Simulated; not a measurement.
# C₂H₁₀GaNSi: a spread of methods and bases

Aim: run C₂H₁₀GaNSi under a spread of inputs, and see what each costs and gives.

The runs use an electronic-structure code, Gaussian basis; the settings change from run to run.

### Step 1. The geometry

An earlier PBE0-D4 in a triple-zeta def2 set relaxation fixed the geometry.

SMILES `C[SiH](C)[NH][GaH2]`, 15 atoms, charge 0, spin multiplicity 1.

Atoms are counted from 1 here; the program's logs count them from 0.

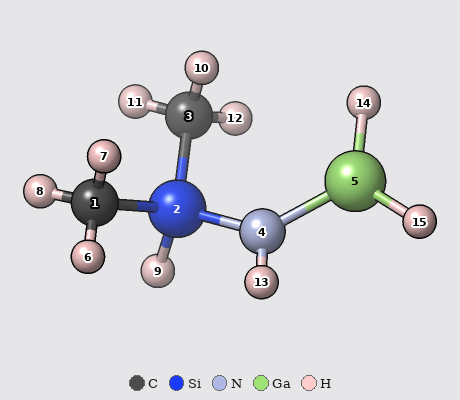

The structure; carbon dark grey, silicon blue, nitrogen light blue, gallium green, hydrogen pink; atoms are numbered from 1 in the order of the file.

### Step 2. MP2/6-31G*

Options: charge -1, multiplicity 2, a point charge of 0.50 e beside it.

in.yaml

```yaml
crystal:
  periodic: [false, false, false]
  atoms:
    - {symbol: C, position_ang: [-1.693615, 0.187224, 1.287132]}
    - {symbol: Si, position_ang: [-0.028716, 0.574124, 0.527408]}
    - {symbol: C, position_ang: [1.214911, -0.746020, 0.965248]}
    - {symbol: N, position_ang: [-0.147901, 0.707407, -1.195394]}
    - {symbol: Ga, position_ang: [0.694731, -0.194712, -2.545826]}
    - {symbol: H, position_ang: [-2.433870, 0.947328, 1.023109]}
    - {symbol: H, position_ang: [-2.066602, -0.779945, 0.939596]}
    - {symbol: H, position_ang: [-1.626689, 0.155737, 2.378352]}
    - {symbol: H, position_ang: [0.430117, 1.876834, 1.102609]}
    - {symbol: H, position_ang: [0.912973, -1.725612, 0.585976]}
    - {symbol: H, position_ang: [1.302206, -0.819979, 2.052627]}
    - {symbol: H, position_ang: [2.205928, -0.520984, 0.565091]}
    - {symbol: H, position_ang: [-0.789226, 1.418227, -1.522647]}
    - {symbol: H, position_ang: [1.713882, -1.311552, -2.162259]}
    - {symbol: H, position_ang: [0.311862, 0.231933, -4.001024]}
basis:
  gaussian: {orbitals: "6-31G*", point_charges: [{charge: 0.50, position_ang: [5.244, 0.913, 0.197]}]}
total_charge: -1
magnetization: {spin_polarized: true, initial_magnetization: 1}
hamiltonian: {xc: {name: HF}}
correlation: {method: mp2}
```

The run is started by

```console
$ dft run in.yaml --threads 2 --pin off --events-out ev --progress --plain --max-ram 32768MiB --backend cpu
```

What it wrote:

```text
Functional definition: HF
  name "HF"
  cite "Fock, Z. Phys. 61, 126 (1930) doi:10.1007/BF01340294"
  parent pbe
  exchange = exact_x
  correlation = 0
1216 factors; integrals over basis functions are off by at most 1.3e-3 eV
mean field evaluation 1: about -63887.8014 eV, gradient 2.2e1 eV
mean field evaluation 2: about -63887.8796 eV, gradient 2.2e1 eV
mean field evaluation 4: about -63890.6343 eV, gradient 3.5e0 eV
mean field evaluation 8: about -63890.7047 eV, gradient 2.7e-1 eV
mean field -63890.70687287 eV, -2347.9401709014 hartree, gradient 1.8e-6 eV, S^2 0.761609; 0 other end points of the search recorded, 0 dependent functions left out
17 core orbitals not correlated: weight in the atoms' cores, before any rotation towards them, 1.000 or more for the frozen orbitals, at most 0.000 for the correlated occupied ones
reference -63890.70687287 eV, -2347.9401709014 hartree; 21, 20 occupied and 81, 82 virtual orbitals, 1216 factors
second order -20.80830800 eV of doubles, -0.00000000 eV of singles
Total energy: -63911.51518087 eV, -2348.7048621161 hartree
```

It took 3.3 s on 2 threads of AMD EPYC 7R13, shared host.

⟨S²⟩ 0.762.

### Step 3. B2GP-PLYP/cc-pVTZ-DK

This run has multiplicity 3.

in.yaml, as its differences from that of step 2:

```diff
@@ -19,6 +19,4 @@
 basis:
-  gaussian: {orbitals: "6-31G*", point_charges: [{charge: 0.50, position_ang: [5.244, 0.913, 0.197]}]}
-total_charge: -1
-magnetization: {spin_polarized: true, initial_magnetization: 1}
-hamiltonian: {xc: {name: HF}}
-correlation: {method: mp2}
+  gaussian: {orbitals: cc-pVTZ-DK}
+magnetization: {spin_polarized: true, initial_magnetization: 2}
+hamiltonian: {xc: {name: B2GP-PLYP}}
```

The run is started by

```console
$ dft run in.yaml --threads 2 --pin off --events-out ev --progress --plain --max-ram 32768MiB --backend cuda --devices 0, --max-vram 18GiB
```

What it wrote (excerpt; [...] marks lines left out):

```text
Functional definition: B2GP-PLYP
  name "B2GP-PLYP"
  cite "Karton, Tarnopolsky, Lamère, Schatz & Martin, J. Phys. Chem. A 112, 12868 (2008) doi:10.1021/jp801805p"
  cite "Becke, Phys. Rev. A 38, 3098 (1988) doi:10.1103/PhysRevA.38.3098"
  cite "Lee, Yang & Parr, Phys. Rev. B 37, 785 (1988) doi:10.1103/PhysRevB.37.785"
[...]
1747 factors; integrals over basis functions are off by at most 1.6e-3 eV
[...]
mean field -64483.82321834 eV, -2369.7367945687 hartree, gradient 2.1e-6 eV, S^2 2.016496; 3 other end points of the search recorded, 0 dependent functions left out
17 core orbitals not correlated: weight in the atoms' cores, before any rotation towards them, 1.000 or more for the frozen orbitals, at most 0.000 for the correlated occupied ones
reference -64483.82337154 eV, -2369.7368001986 hartree; 21, 19 occupied and 269, 271 virtual orbitals, 1747 factors
second order -26.14422627 eV of doubles, -0.00000000 eV of singles
Total energy: -64493.23529299 eV, -2370.0826819326 hartree
Relativity: scalar
```

Wall time 40 s (1 × H100 (card shared with other runs) with 2 threads of AMD EPYC 7R13, shared host); peak host memory 1.4 GiB.

⟨S²⟩ 2.016.

### Step 4. wPBEh/STO-3G

Options: relativity set to none.

in.yaml, as its differences from that of step 3:

```diff
@@ -19,4 +19,4 @@
 basis:
-  gaussian: {orbitals: cc-pVTZ-DK}
-magnetization: {spin_polarized: true, initial_magnetization: 2}
-hamiltonian: {xc: {name: B2GP-PLYP}}
+  gaussian: {orbitals: STO-3G}
+hamiltonian: {xc: {name: wPBEh}, pseudopotentials: {relativity: none}}
+output: {forces: true}
```

The run is started by

```console
$ dft run in.yaml --threads 2 --pin off --events-out ev --progress --plain --max-ram 32768MiB --backend cpu
```

What it wrote (excerpt; [...] marks lines left out):

```text
Functional definition: wPBEh
  name "wPBEh"
  cite "Heyd, Scuseria & Ernzerhof, J. Chem. Phys. 118, 8207 (2003) doi:10.1063/1.1564060"
  cite "Krukau, Vydrov, Izmaylov & Scuseria, J. Chem. Phys. 125, 224106 (2006) doi:10.1063/1.2404663"
  cite "Heyd & Scuseria, J. Chem. Phys. 120, 7274 (2004) doi:10.1063/1.1668634"
  cite "Ernzerhof & Perdew, J. Chem. Phys. 109, 3313 (1998) doi:10.1063/1.476928"
  cite "Perdew, Burke & Ernzerhof, Phys. Rev. Lett. 77, 3865 (1996) doi:10.1103/PhysRevLett.77.3865"
  parent pbe
[...]
631 factors; integrals over basis functions are off by at most 5.1e-5 eV
99 factors; integrals over basis functions are off by at most 2.0e-7 eV
[...]
mean field -63220.38877751 eV, -2323.3064352548 hartree, gradient 1.8e-5 eV, S^2 0.000000; 4 other end points of the search recorded, 0 dependent functions left out
[...]
Atom 5 at    -2.433870     0.947328     1.023109 Å, force    -0.056454     0.011833    -0.000525 eV/Å
Atom 6 at    -2.066602    -0.779945     0.939596 Å, force    -0.057541    -0.028653     0.041790 eV/Å
Atom 7 at    -1.626689     0.155737     2.378352 Å, force     0.033051    -0.022997     0.005618 eV/Å
Atom 8 at     0.430117     1.876834     1.102609 Å, force    -0.340885    -0.873407    -0.520312 eV/Å
Atom 9 at     0.912973    -1.725612     0.585976 Å, force     0.001487    -0.027820    -0.013797 eV/Å
Atom 10 at     1.302206    -0.819979     2.052627 Å, force     0.033469    -0.038631     0.051345 eV/Å
Atom 11 at     2.205928    -0.520984     0.565091 Å, force     0.038973     0.027535    -0.039454 eV/Å
Atom 12 at    -0.789226     1.418227    -1.522647 Å, force    -0.972293     1.067285    -0.364619 eV/Å
Atom 13 at     1.713882    -1.311552    -2.162259 Å, force    -2.037742     2.228181    -0.640435 eV/Å
Atom 14 at     0.311862     0.231933    -4.001024 Å, force     0.646057    -0.724541     2.902329 eV/Å
Dipole moment:    -0.228554     0.192311     0.340287 e Å
```

Run time: 3.2 s. Hardware: 2 threads of AMD EPYC 7R13, shared host.

Largest force 7.731 eV/Å, dipole 2.17 D.

### Step 5. LC-wPBE/def2-TZVPD

Options: charge -1, multiplicity 2, coordinates scaled by 1.25.

in.yaml

```yaml
crystal:
  periodic: [false, false, false]
  atoms:
    - {symbol: C, position_ang: [-2.117018, 0.234030, 1.608915]}
    - {symbol: Si, position_ang: [-0.035895, 0.717656, 0.659261]}
    - {symbol: C, position_ang: [1.518639, -0.932525, 1.206560]}
    - {symbol: N, position_ang: [-0.184877, 0.884258, -1.494242]}
    - {symbol: Ga, position_ang: [0.868413, -0.243390, -3.182283]}
    - {symbol: H, position_ang: [-3.042337, 1.184160, 1.278887]}
    - {symbol: H, position_ang: [-2.583253, -0.974931, 1.174495]}
    - {symbol: H, position_ang: [-2.033361, 0.194672, 2.972940]}
    - {symbol: H, position_ang: [0.537646, 2.346042, 1.378262]}
    - {symbol: H, position_ang: [1.141216, -2.157015, 0.732470]}
    - {symbol: H, position_ang: [1.627757, -1.024974, 2.565784]}
    - {symbol: H, position_ang: [2.757409, -0.651230, 0.706364]}
    - {symbol: H, position_ang: [-0.986533, 1.772784, -1.903309]}
    - {symbol: H, position_ang: [2.142353, -1.639440, -2.702824]}
    - {symbol: H, position_ang: [0.389827, 0.289917, -5.001280]}
basis:
  gaussian: {orbitals: def2-TZVPD}
total_charge: -1
magnetization: {spin_polarized: true, initial_magnetization: 1}
hamiltonian: {xc: {name: LC-wPBE}}
```

The run is started by

```console
$ dft run in.yaml --threads 2 --pin off --events-out ev --progress --plain --max-ram 32768MiB --backend cuda --devices 0, --max-vram 18GiB
```

What it wrote (excerpt; [...] marks lines left out):

```text
Functional definition: LC-wPBE
  name "LC-wPBE"
  cite "Vydrov & Scuseria, J. Chem. Phys. 125, 234109 (2006) doi:10.1063/1.2409292"
  cite "Heyd & Scuseria, J. Chem. Phys. 120, 7274 (2004) doi:10.1063/1.1668634"
  cite "Ernzerhof & Perdew, J. Chem. Phys. 109, 3313 (1998) doi:10.1063/1.476928"
  cite "Perdew, Burke & Ernzerhof, Phys. Rev. Lett. 77, 3865 (1996) doi:10.1103/PhysRevLett.77.3865"
  parent pbe
[...]
1688 factors; their error is unknown
856 factors; integrals over basis functions are off by at most 2.2e-5 eV
[...]
mean field -63961.97954908 eV, -2350.5593934419 hartree, gradient 2.3e-5 eV, S^2 0.792200; 4 other end points of the search recorded, 0 dependent functions left out
reference -63961.97954910 eV, -2350.5593934424 hartree; 38, 37 occupied and 260, 261 virtual orbitals, 1688 factors
Total energy: -63961.97954910 eV, -2350.5593934424 hartree
```

Run time: 11 s. Hardware: 1 × H100 (card shared with other runs) with 2 threads of AMD EPYC 7R13, shared host; peak host memory 0.96 GiB.

⟨S²⟩ 0.792.

### Step 6. revPBE/def2-TZVP

This run has density fitting with cc-pVTZ-jkfit, a grid of angular degree 23.

in.yaml

```yaml
crystal:
  periodic: [false, false, false]
  atoms:
    - {symbol: C, position_ang: [-1.693615, 0.187224, 1.287132]}
    - {symbol: Si, position_ang: [-0.028716, 0.574124, 0.527408]}
    - {symbol: C, position_ang: [1.214911, -0.746020, 0.965248]}
    - {symbol: N, position_ang: [-0.147901, 0.707407, -1.195394]}
    - {symbol: Ga, position_ang: [0.694731, -0.194712, -2.545826]}
    - {symbol: H, position_ang: [-2.433870, 0.947328, 1.023109]}
    - {symbol: H, position_ang: [-2.066602, -0.779945, 0.939596]}
    - {symbol: H, position_ang: [-1.626689, 0.155737, 2.378352]}
    - {symbol: H, position_ang: [0.430117, 1.876834, 1.102609]}
    - {symbol: H, position_ang: [0.912973, -1.725612, 0.585976]}
    - {symbol: H, position_ang: [1.302206, -0.819979, 2.052627]}
    - {symbol: H, position_ang: [2.205928, -0.520984, 0.565091]}
    - {symbol: H, position_ang: [-0.789226, 1.418227, -1.522647]}
    - {symbol: H, position_ang: [1.713882, -1.311552, -2.162259]}
    - {symbol: H, position_ang: [0.311862, 0.231933, -4.001024]}
basis:
  gaussian: {orbitals: def2-TZVP, fitting: {mean_field: cc-pVTZ-jkfit}, final_grid: {core_spheres: 8, valence_spheres: 7, degree: 23}}
hamiltonian: {xc: {name: revPBE}}
output: {forces: true}
```

The run is started by

```console
$ dft run in.yaml --threads 2 --pin off --events-out ev --progress --plain --max-ram 32768MiB --backend cpu
```

What it wrote (excerpt; [...] marks lines left out):

```text
Functional definition: revPBE
  name "revPBE"
  cite "Zhang & Yang, Phys. Rev. Lett. 80, 890 (1998) doi:10.1103/PhysRevLett.80.890"
  cite "Perdew, Burke & Ernzerhof, Phys. Rev. Lett. 77, 3865 (1996) doi:10.1103/PhysRevLett.77.3865"
[...]
865 factors; integrals over basis functions are off by at most 4.8e-1 eV
[...]
mean field -63979.32771146 eV, -2351.1969266504 hartree, gradient 4.8e-5 eV, S^2 0.000000; 0 other end points of the search recorded, 0 dependent functions left out
[...]
reference -63979.32777537 eV, -2351.1969289988 hartree; 37, 37 occupied and 201, 201 virtual orbitals, 865 factors
Total energy: -63979.32777537 eV, -2351.1969289988 hartree
Atom 0 at    -1.693615     0.187224     1.287132 Å, force    -0.088467    -0.004925     0.042466 eV/Å
Atom 1 at    -0.028716     0.574124     0.527408 Å, force     0.067511     0.098174     0.279559 eV/Å
[...]
Atom 5 at    -2.433870     0.947328     1.023109 Å, force    -0.195153     0.174040    -0.047115 eV/Å
Atom 6 at    -2.066602    -0.779945     0.939596 Å, force    -0.108528    -0.226750    -0.073371 eV/Å
Atom 7 at    -1.626689     0.155737     2.378352 Å, force    -0.003952    -0.009245     0.264795 eV/Å
Atom 8 at     0.430117     1.876834     1.102609 Å, force     0.061339     0.183984     0.074874 eV/Å
Atom 9 at     0.912973    -1.725612     0.585976 Å, force    -0.052034    -0.241668    -0.067814 eV/Å
Atom 10 at     1.302206    -0.819979     2.052627 Å, force     0.032794    -0.033019     0.259275 eV/Å
Atom 11 at     2.205928    -0.520984     0.565091 Å, force     0.240417     0.035160    -0.074125 eV/Å
Atom 12 at    -0.789226     1.418227    -1.522647 Å, force    -0.246530     0.276040    -0.153904 eV/Å
Atom 13 at     1.713882    -1.311552    -2.162259 Å, force     0.113606    -0.124854     0.023042 eV/Å
Atom 14 at     0.311862     0.231933    -4.001024 Å, force    -0.049800     0.055054    -0.172080 eV/Å
Dipole moment:    -0.121573    -0.014974     0.017313 e Å
```

It took 2.6 s on 2 threads of AMD EPYC 7R13, shared host.

Largest force 0.436 eV/Å, dipole 0.59 D.

(Continued in part 2 of 2.)
